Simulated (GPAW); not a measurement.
**NiSn (P6_3/mmc): the Sn K absorption edge**

Aim: the near-edge shape at the Sn K edge of NiSn (P6_3/mmc), and what the core hole does to it.

Calculated with GPAW 26.7.0; X-ray absorption from dipole matrix elements to empty bands, plane-wave PAW revPBE.

### 1. The structure

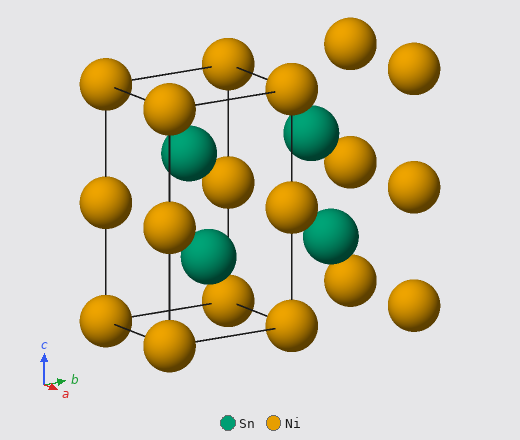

Start, viewed slightly off an axis; tin teal, nickel orange. 1×2×1 cells are drawn. Some periodic images of atoms are drawn too.

As a file:

```xyz
4
Lattice="4.0480 0.0000 0.0000 -2.0240 3.5057 0.0000 0.0000 0.0000 5.1230" Properties=species:S:1:pos:R:3 pbc="T T T"
Sn    2.0240    1.1686    3.8422
Sn    0.0000    2.3371    1.2808
Ni    0.0000    0.0000    2.5615
Ni    0.0000    0.0000    0.0000
```

### 2. Ground state of the crystal

The ground state comes first: it tells whether the system has a gap, which decides how the excited electron is treated.

Input file scf.py:

```python
import numpy as np
from ase import Atoms
from ase.parallel import parprint, paropen
from gpaw import GPAW, PW, FermiDirac, Mixer, MixerDif, setup_paths
from gpaw.test import gen
setup_paths.insert(0, '.')
gen('Sn', name='nch1s', xcname='revPBE', corehole=(1, 0, 0), write_xml=True)
from gpaw.mpi import world
world.barrier()

atoms = Atoms('Sn2Ni2',
    cell=[[4.048, 0, 0],
     [-2.024, 3.50567083, 0],
     [0, 0, 5.123]],
    scaled_positions=[[0.66666667, 0.33333333, 0.75],
     [0.33333333, 0.66666667, 0.25],
     [0, 0, 0.5],
     [0, 0, 0]],
    magmoms=[0.0, 0.0, 2.0, 2.0],
    pbc=True)
atoms.calc = calc = GPAW(legacy_gpaw=True, mode=PW(430), xc='revPBE', setups={0: 'nch1s'},
    kpts={'size': (7, 7, 5), 'gamma': True}, occupations=FermiDirac(0.05),
    charge=0, mixer=MixerDif(0.05, 8, 50), maxiter=150,
    convergence={'density': 0.0001}, txt='scf.txt')
energy = atoms.get_potential_energy() + calc.get_reference_energy()
ef = calc.get_fermi_level()
out = dict(energy=energy, fermi=ef, forces=atoms.get_forces().tolist(), magmoms=atoms.get_magnetic_moments().tolist())
parprint(f'all-electron energy {energy:.4f} eV, Fermi level {ef:.4f} eV')
ev = np.array([[calc.get_eigenvalues(k, s) for k in range(len(calc.get_ibz_k_points()))] for s in range(calc.get_number_of_spins())])
out['homo'], out['lumo'], out['counts'] = ev[ev < ef].max(), ev[ev > ef].min(), sorted(set((ev < ef).sum((0, 2)).tolist()))
out['filled'] = (ev[:, 0] < ef).sum(1).tolist()
import json
with paropen('out.json', 'w') as f:
    json.dump(out, f)
```

Launch:

```
$ OMP_NUM_THREADS=1 mpirun -n 4 gpaw python scf.py
```

Numbers of over 12 decimals in the logs are rounded to 6 here.

The program printed:

```text
Input parameters:
  convergence: {density: 0.0001}
  kpts: {gamma: True,
         size: (7, 7, 5)}
  maxiter: 150
  mixer: {backend: pulay,
          beta: 0.05,
          method: difference,
          nmaxold: 8,
          weight: 50}
  mode: {ecut: 430.0,
         name: pw}
  occupations: {fixmagmom: False,
                name: fermi-dirac,
                width: 0.05}
  setups: {0: nch1s}
  xc: revPBE

Initialize ...

[... PAW data sets ...]

Reference energy: -418778.123188  # eV

Spin-polarized calculation.
Initial magnetic moment: 4.000000

[... convergence settings ...]
Symmetries present (total): 2
  [... symmetry matrices ...]

245 k-points: 7 x 7 x 5 Monkhorst-Pack grid
72 k-points in the irreducible part of the Brillouin zone
       k-points in crystal coordinates                weights
   0:     0.00000000    0.00000000    0.00000000          1/245
   1:     0.00000000    0.00000000    0.20000000          2/245
   2:     0.00000000    0.00000000    0.40000000          2/245
   3:     0.00000000    0.14285714   -0.40000000          2/245
   4:     0.00000000    0.14285714   -0.20000000          2/245
   5:     0.00000000    0.14285714    0.00000000          2/245
   6:     0.00000000    0.14285714    0.20000000          2/245
   7:     0.00000000    0.14285714    0.40000000          2/245
   8:     0.00000000    0.28571429   -0.40000000          2/245
   9:     0.00000000    0.28571429   -0.20000000          2/245
          ...
  71:     0.42857143    0.42857143    0.40000000          4/245

Wave functions: Plane wave expansion
  Cutoff energy: 430.000 eV
  Number of coefficients (min, max): 1433, 1484
  Pulay-stress correction: 0.000000 eV/Ang^3 (de/decut=0.000000)
  Using FFTW library
  Wavefunction extrapolation:
    Improved wavefunction reuse through dual PAW basis

Occupation numbers: Fermi-Dirac:
  width: 0.0500  # eV

Eigensolver
   Davidson(niter=2)

Densities:
  Coarse grid: 20*20*25 grid
  Fine grid: 40*40*50 grid
  Total Charge: 0.000000

Density mixing:
  Method: difference
  Backend: pulay
  Linear mixing parameter: 0.05
  old densities: 8
  Width of damping distribution: 1.1
  Damping of long wavelength oscillations: 50

[... Hamiltonian set-up ...]
Number of atoms: 4
Number of atomic orbitals: 42
Number of bands in calculation: 42
Number of valence electrons: 60
Bands to converge: occupied

... initialized

Initializing position-dependent things.

Density initialized from atomic densities
Creating initial wave functions:
  42 bands from LCAO basis set

             Sn

       NiSn

       Ni

Atomic positions and initial magnetic moments

Positions:
   0 Sn     2.024000    1.168557    3.842250    ( 0.0000,  0.0000,  0.0000)
   1 Sn    -0.000000    2.337114    1.280750    ( 0.0000,  0.0000,  0.0000)
   2 Ni     0.000000    0.000000    2.561500    ( 0.0000,  0.0000,  2.0000)
   3 Ni     0.000000    0.000000    0.000000    ( 0.0000,  0.0000,  2.0000)

Unit cell:
           periodic     x           y           z      points  spacing
  1. axis:    yes    4.048000    0.000000    0.000000    20     0.1753
  2. axis:    yes   -2.024000    3.505671    0.000000    20     0.1753
  3. axis:    yes    0.000000    0.000000    5.123000    25     0.2049

  Lengths:   4.048000   4.048000   5.123000
  Angles:   90.000000  90.000000 120.000000

Effective grid spacing dv^(1/3) = 0.1937

iter:   1   -23.374309                   +4.0055
iter:   2   -23.135067   -0.85  -1.44    +1.5785
iter:   3   -22.390915   -1.11  -1.52    +0.2932
iter:   4   -24.092143   -1.19  -1.63    +0.2684
iter:   5   -22.540813   -1.09  -1.51    +0.1565
iter:   6   -22.920157   -2.26  -1.78    +0.1175
iter:   7   -22.183706   -1.48  -1.66    +0.0381
iter:   8   -22.078004   -3.21  -2.13    +0.0414
iter:   9   -22.095985   -4.08  -2.69    +0.0295
iter:  10   -22.070817c  -3.47  -2.44    +0.0124
iter:  11   -22.070417c  -4.25  -3.13    +0.0084
iter:  12   -22.070362c  -6.05  -3.83    +0.0012
iter:  13   -22.070315c  -5.43  -3.73    +0.0006
iter:  14   -22.070283c  -6.63  -4.41c   +0.0002
iter:  15   -22.070287c  -6.97  -4.76c   +0.0001
iter:  16   -22.070282c  -7.49c -4.44c   +0.0000

Converged after 16 iterations.

Dipole moment: (0.000000, -0.000000, 0.000000) |e|*Ang

Total magnetic moment: (0.000000, 0.000000, 0.000028)
Local magnetic moments:
   0 Sn ( 0.000000,  0.000000,  0.000000)
   1 Sn ( 0.000000,  0.000000,  0.000000)
   2 Ni ( 0.000000,  0.000000,  0.000014)
   3 Ni ( 0.000000,  0.000000,  0.000014)

Energy contributions relative to reference atoms: (reference = -418778.123188)

Kinetic:        +22.640206
Potential:      -17.383061
External:        +0.000000
XC:             -27.636100
Entropy (-ST):   -0.025693
Local:           +0.321519
SIC:             +0.000000
--------------------------
Free energy:    -22.083128
Extrapolated:   -22.070282

Spin contamination: 0.000004 electrons
Showing only first 2 kpts
                      Up                     Down
 Kpt  Band  Eigenvalues  Occupancy  Eigenvalues  Occupancy
  0    28      8.28013    0.00008      8.28015    0.00008
  0    29      9.88439    0.00000      9.88439    0.00000
  0    30      9.88440    0.00000      9.88439    0.00000
  0    31     11.54493    0.00000     11.54494    0.00000

  1    28      8.35692    0.00002      8.35694    0.00002
  1    29     10.23198    0.00000     10.23198    0.00000
  1    30     10.23199    0.00000     10.23199    0.00000
  1    31     11.56175    0.00000     11.56176    0.00000

Fermi level: 7.80597

No gap
No difference between direct/indirect transitions

Forces in eV/Ang:
  0 Sn    0.00000   -0.00001    0.00009
  1 Sn    0.00000    0.00001   -0.00009
  2 Ni    0.00000   -0.00000   -0.00000
  3 Ni    0.00000    0.00000    0.00000
Scalar-relativistic atomic revPBE calculation for Sn (Tin, Z=50)
Core hole in 1s state (1s occupation: 2.0)
750 radial gridpoints.
|------------------------------------------------|
|------------------------------------------------|
[... the atom generator's iteration count ...]

Energy contributions:
-------------------------
Kinetic:    +6441.137047
XC:          -164.965038
Potential: -12450.686109
-------------------------
Total:      -6174.514099

state      eigenvalue         ekin         rmax
-----------------------------------------------
1s^2.0 : -1065.022760  1356.119214        0.019
2s^2.0 :  -160.837614   281.818803        0.106
2p^6.0 :  -144.499579   267.116004        0.085
3s^2.0 :   -31.039964    80.293651        0.308
3p^6.0 :   -25.682214    74.430971        0.301
3d^10.0:   -17.397194    67.597129        0.251
4s^2.0 :    -4.917313    21.390483        0.746
4p^6.0 :    -3.296972    18.106176        0.789
4d^10.0:    -0.949097    11.974441        0.887
5s^2.0 :    -0.384741     2.715826        2.018
5p^2.0 :    -0.133850     1.413242        2.566
-----------------------------------------------
(units: Bohr and Hartree)

Generating PAW setup
Kinetic energy of the core from tauc = 6494.635599405009
Cutoffs:
rc(s)=2.270
rc(p)=2.400
rc(d)=2.240
rc(vbar)=2.250
rc(comp)=2.260
rc(nct)=2.400

Kinetic energy of the core states: 6313.134505
Charge: 0.0
Core electrons: 36.0
Valence electrons: 14.0
Pseudo-core charge: 0.321775
Shape function alpha=1.958
Pseudo-electron charge 6.776349
state    eigenvalue         norm
--------------------------------
5s(2) :    -0.384741     1.145948
*s    :     0.615259
5p(2) :    -0.133850     1.022673
*p    :     0.866150
4d(10):    -0.949097     0.211733
*d    :     0.050903
--------------------------------

Diagonalizing with gridspacing h=0.050

state   all-electron     PAW
-------------------------------
5s:      -0.384741    -0.385255
5p:      -0.133850    -0.134461
4d:      -0.949097    -0.950003
*f:                    0.061506
-------------------------------
all-electron energy -418800.1935 eV, Fermi level 7.8060 eV
```

It took 39 s on 4 MPI ranks of Arm Neoverse V2, shared host; peak memory 0.29 GiB; 2.6 min of CPU time.

The mesh shows no gap, so the system is treated as a metal and the core electron is put at the Fermi level (neutral cell).

### 3. Spectrum without a core hole, Sn atom 1

This cheap baseline ignores the attraction of the hole: it shows the absorber's empty states as they are in the ground state. The data set with a hole of occupation 0 only carries the core orbital.

The absorber has 6 Ni at 2.67 Å (6-fold, site symmetry -6m2).

Input file xas.py:

```python
import numpy as np
from ase import Atoms
from ase.parallel import parprint, paropen
from gpaw import GPAW, PW, FermiDirac, Mixer, MixerDif, setup_paths
from gpaw.test import gen
setup_paths.insert(0, '.')
gen('Sn', name='nch1s', xcname='revPBE', corehole=(1, 0, 0), write_xml=True)
from gpaw.mpi import world
world.barrier()

atoms = Atoms('Sn2Ni2',
    cell=[[4.048, 0, 0],
     [-2.024, 3.50567083, 0],
     [0, 0, 5.123]],
    scaled_positions=[[0.66666667, 0.33333333, 0.75],
     [0.33333333, 0.66666667, 0.25],
     [0, 0, 0.5],
     [0, 0, 0]],
    magmoms=[0.0, 0.0, 2.0, 2.0],
    pbc=True)
atoms.calc = calc = GPAW(legacy_gpaw=True, mode=PW(430), xc='revPBE', setups={0: 'nch1s'},
    kpts={'size': (10, 10, 7), 'gamma': True}, occupations=FermiDirac(0.1),
    charge=0, mixer=MixerDif(0.05, 8, 50), maxiter=150,
    convergence={'density': 0.0001}, txt='scf.txt')
energy = atoms.get_potential_energy() + calc.get_reference_energy()
ef = calc.get_fermi_level()
out = dict(energy=energy, fermi=ef, forces=atoms.get_forces().tolist(), magmoms=atoms.get_magnetic_moments().tolist())
parprint(f'all-electron energy {energy:.4f} eV, Fermi level {ef:.4f} eV')
ev = np.array([[calc.get_eigenvalues(k, s) for k in range(len(calc.get_ibz_k_points()))] for s in range(calc.get_number_of_spins())])
out['homo'], out['lumo'], out['counts'] = ev[ev < ef].max(), ev[ev > ef].min(), sorted(set((ev < ef).sum((0, 2)).tolist()))
out['filled'] = (ev[:, 0] < ef).sum(1).tolist()

from ase.units import Ha
from gpaw.xas import dipole_matrix_elements
nb = int(calc.get_number_of_electrons() / 2) + 56
top, nb = nb, nb + 8 + nb // 12
nscf = calc.fixed_density(kpts={'size': (7, 7, 5), 'gamma': True}, nbands=nb,
    convergence={'bands': top, 'eigenstates': 1e-5}, maxiter=60, txt='nscf.txt')
cell = atoms.cell.array
ops = [cell.T @ U.T @ np.linalg.inv(cell.T) for U in nscf.wfs.kd.symmetry.op_scc]
E = np.arange(-25, 34, 0.1)
fwhm = np.interp(E, [4, 25], [8.49, 8.49])
Y, X, zero, highest = 0, 0, 1e9, 1e9
for spin in range(nscf.get_number_of_spins()):
    wfs = nscf.wfs
    A = dipole_matrix_elements(wfs.setups[0])
    eps = np.zeros((wfs.kd.nibzkpts, nb))
    d = np.zeros((3, A.shape[1], wfs.kd.nibzkpts, nb), complex)
    for kpt in wfs.kpt_u:
        if kpt.s == spin and 0 in kpt.P_ani:
            eps[kpt.k] = kpt.eps_n * Ha
            d[:, :, kpt.k] = (kpt.weight * wfs.nspins / 2) ** 0.5 * np.inner(A, kpt.P_ani[0])
    world.sum(eps)
    world.sum(d)
    T = np.einsum('amkn,bmkn->abkn', d, d.conj()).real
    T = sum(np.einsum('ai,ijkn,bj->abkn', R, T, R) for R in ops) / len(ops)
    empty = eps > ef
    zero, highest = min(zero, eps[empty].min()), min(highest, eps[:, top - 1].min())
    lines = [(eps, T, empty)] if spin == 0 else lines + [(eps, T, empty)]
for eps, T, empty in lines:
    f = np.einsum('aakn->akn', T).reshape(3, -1)
    x = eps.ravel() - zero
    w = np.interp(x, E, fwhm) / 2.35482
    g = np.exp(-0.5 * ((E[:, None] - x) / w) ** 2) / (w * (2 * np.pi) ** 0.5)
    Y = Y + (f * empty.ravel()) @ g.T
    X = X + (f * ~empty.ravel()) @ g.T
out.update(E=E.round(2).tolist(), xas=Y.tolist(), xes=X.tolist(), zero=zero, valid=highest - zero, nk=len(eps), nb=nb)
for i in range(0, len(E), 10):
    parprint(f'{E[i]:7.2f}', *(f'{v:10.3e}' for v in Y[:, i]))
import json
with paropen('out.json', 'w') as f:
    json.dump(out, f)
```

Launch:

```
$ OMP_NUM_THREADS=1 mpirun -n 4 gpaw python xas.py
```

The program printed:

```text
Input parameters:
  convergence: {density: 0.0001}
  kpts: {gamma: True,
         size: (10, 10, 7)}
  maxiter: 150
  mixer: {backend: pulay,
          beta: 0.05,
          method: difference,
          nmaxold: 8,
          weight: 50}
  mode: {ecut: 430.0,
         name: pw}
  occupations: {fixmagmom: False,
                name: fermi-dirac,
                width: 0.1}
  setups: {0: nch1s}
  xc: revPBE

[...]
5s:      -0.384741    -0.385255
5p:      -0.133850    -0.134461
4d:      -0.949097    -0.950003
*f:                    0.061506
-------------------------------
all-electron energy -418800.2063 eV, Fermi level 7.8040 eV
 -25.00  5.947e-20  5.947e-20  7.067e-20
 -24.00  4.065e-19  4.066e-19  4.817e-19
 -23.00  2.578e-18  2.578e-18  3.046e-18
 -22.00  1.517e-17  1.517e-17  1.787e-17
[...]
32.00  2.986e-08  2.986e-08  2.537e-08
  33.00  2.979e-08  2.979e-08  2.618e-08
[key lines of the parts left out:]
Converged after 14 iterations.
Dipole moment: (-0.000000, 0.000000, -0.000000) |e|*Ang
Free energy:    -22.120054
Fermi level: 7.80403
```

Wall time 2.3 min (4 MPI ranks); peak memory 0.6 GiB.

The Sn K spectrum, Sn atom 1, no core hole (energy from the lowest empty level; intensity scaled to a mean of 1 over the first 20 eV; polarised curves are means over the symmetry-equivalent atoms):

| E (eV) | isotropic | ε ⊥ c | ε ∥ c |
| --- | --- | --- | --- |
| -2.0 | 0.30 | 0.28 | 0.34 |
| -0.5 | 0.47 | 0.43 | 0.54 |
| 1.0 | 0.66 | 0.61 | 0.76 |
| 2.5 | 0.83 | 0.77 | 0.96 |
| 4.0 | 0.96 | 0.90 | 1.08 |
| 5.5 | 1.04 | 1.00 | 1.12 |
| 7.0 | 1.06 | 1.05 | 1.08 |
| 8.5 | 1.06 | 1.09 | 1.00 |
| 10.0 | 1.06 | 1.11 | 0.95 |
| 11.5 | 1.06 | 1.13 | 0.94 |
| 13.0 | 1.08 | 1.13 | 0.97 |
| 14.5 | 1.08 | 1.12 | 1.02 |
| 16.0 | 1.08 | 1.08 | 1.07 |
| 17.5 | 1.06 | 1.03 | 1.10 |
| 19.0 | 1.02 | 0.98 | 1.10 |
| 20.5 | 0.99 | 0.94 | 1.09 |
| 22.0 | 0.96 | 0.92 | 1.05 |
| 23.5 | 0.93 | 0.90 | 0.99 |
| 25.0 | 0.90 | 0.89 | 0.92 |
| 26.5 | 0.87 | 0.89 | 0.84 |
| 28.0 | 0.85 | 0.88 | 0.78 |
| 29.5 | 0.84 | 0.88 | 0.74 |
| 31.0 | 0.83 | 0.88 | 0.74 |

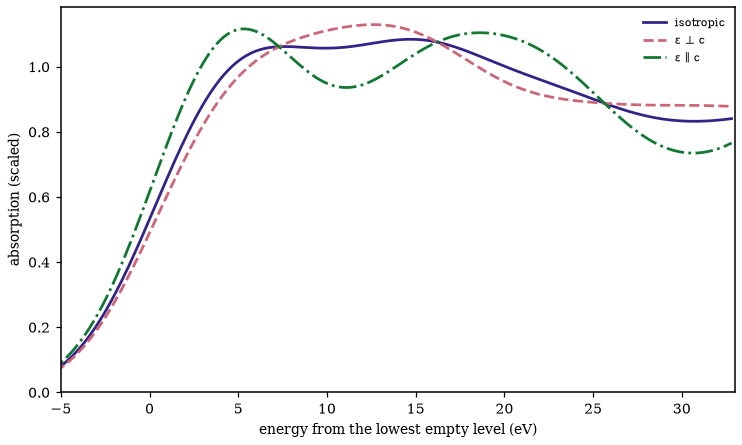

The Sn K edge, Sn atom 1, no core hole: main maxima at 14.8 eV.

Main maxima below 30 eV (height): 14.8 eV (1.08). A K edge sees empty p states on the absorber.

The same matrix elements for filled bands give the Sn K emission of Sn atom 1 (ground-state approximation; energy from the lowest empty level, largest value 1):

| E (eV) | emission |
| --- | --- |
| -24.0 | 0.00 |
| -22.5 | 0.00 |
| -21.0 | 0.00 |
| -19.5 | 0.00 |
| -18.0 | 0.00 |
| -16.5 | 0.00 |
| -15.0 | 0.01 |
| -13.5 | 0.03 |
| -12.0 | 0.07 |
| -10.5 | 0.15 |
| -9.0 | 0.28 |
| -7.5 | 0.48 |
| -6.0 | 0.70 |
| -4.5 | 0.90 |
| -3.0 | 1.00 |
| -1.5 | 0.96 |
| 0.0 | 0.79 |
| 1.5 | 0.57 |
| 3.0 | 0.35 |

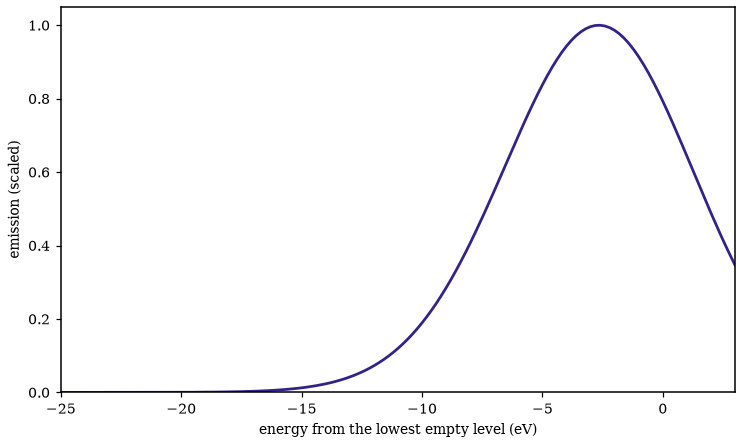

X-ray emission from the filled bands.

Emission maxima: -2.6 eV (1.00).

### 4. Supercell without a hole, the energy reference

The photon energy needs a difference of total energies, so the cell and mesh of the coming hole run are first run without a hole.

scf.py, as its differences from that of step 2:

```diff
@@ -10,14 +10,22 @@
 
-atoms = Atoms('Sn2Ni2',
-    cell=[[4.048, 0, 0],
-     [-2.024, 3.50567083, 0],
-     [0, 0, 5.123]],
-    scaled_positions=[[0.66666667, 0.33333333, 0.75],
-     [0.33333333, 0.66666667, 0.25],
-     [0, 0, 0.5],
-     [0, 0, 0]],
-    magmoms=[0.0, 0.0, 2.0, 2.0],
+atoms = Atoms('Sn6Ni6',
+    cell=[[2.024, 3.50567083, -5.123],
+     [2.024, -3.50567083, -5.123],
+     [-4.048, 0, -5.123]],
+    scaled_positions=[[0.08333333, 0.75, 0.41666667],
+     [0.41666667, 0.08333333, 0.75],
+     [0.75, 0.41666667, 0.08333333],
+     [0.25, 0.58333333, 0.91666667],
+     [0.58333333, 0.91666667, 0.25],
+     [0.91666667, 0.25, 0.58333333],
+     [0.83333333, 0.83333333, 0.83333333],
+     [0.16666667, 0.16666667, 0.16666667],
+     [0.5, 0.5, 0.5],
+     [0, 0, 0],
+     [0.33333333, 0.33333333, 0.33333333],
+     [0.66666667, 0.66666667, 0.66666667]],
+    magmoms=[0.0, 0.0, 0.0, 0.0, 0.0, 0.0, 2.0, 2.0, 2.0, 2.0, 2.0, 2.0],
     pbc=True)
 atoms.calc = calc = GPAW(legacy_gpaw=True, mode=PW(430), xc='revPBE', setups={0: 'nch1s'},
-    kpts={'size': (7, 7, 5), 'gamma': True}, occupations=FermiDirac(0.05),
+    kpts={'size': (5, 5, 5), 'gamma': True}, occupations=FermiDirac(0.1),
     charge=0, mixer=MixerDif(0.05, 8, 50), maxiter=150,
```

Launch:

```
$ OMP_NUM_THREADS=1 mpirun -n 4 gpaw python scf.py
```

The program printed:

```text
Input parameters:
  convergence: {density: 0.0001}
  kpts: {gamma: True,
         size: (5, 5, 5)}
  maxiter: 150
  mixer: {backend: pulay,
          beta: 0.05,
          method: difference,
          nmaxold: 8,
          weight: 50}
  mode: {ecut: 430.0,
         name: pw}
  occupations: {fixmagmom: False,
                name: fermi-dirac,
                width: 0.1}
  setups: {0: nch1s}
  xc: revPBE

[...]
*s    :     0.615259
5p(2) :    -0.133850     1.022673
*p    :     0.866150
4d(10):    -0.949097     0.211733
*d    :     0.050903
--------------------------------

Diagonalizing with gridspacing h=0.050

state   all-electron     PAW
-------------------------------
5s:      -0.384741    -0.385255
5p:      -0.133850    -0.134461
4d:      -0.949097    -0.950003
*f:                    0.061506
-------------------------------
all-electron energy -1256400.6404 eV, Fermi level 7.8096 eV
[key lines of the parts left out:]
Converged after 15 iterations.
Dipole moment: (-0.000000, 0.000000, -0.000001) |e|*Ang
Free energy:    -66.375873
Fermi level: 7.80960
```

Elapsed: 6.8 min, on 4 MPI ranks; peak memory 0.8 GiB.

Reference energy: -1256400.640 eV with the cores included.

(Continued in part 2 of 3.)

[Banner, clock and machine lines of the logs are left out without a mark of their own.]

[Logs are printed without paths, hosts, clocks, repeated set-up lines and the standing remarks that a program may print on its own settings, such as how far it seeks lower states.]

[Hosts, paths, dates, database ids (printed as entryN), source tags and the programs' standing remarks are cut or masked in the printed files.]

[Lists of maxima count a maximum above −3 eV only where it reaches 4 % of the highest in the window and stands out from its surroundings by 2 % of it (1.5 % where it reaches 55 %); shoulders and weaker maxima are passed over, and of the rest the first, up to two pre-edge ones and the few strongest are named.]
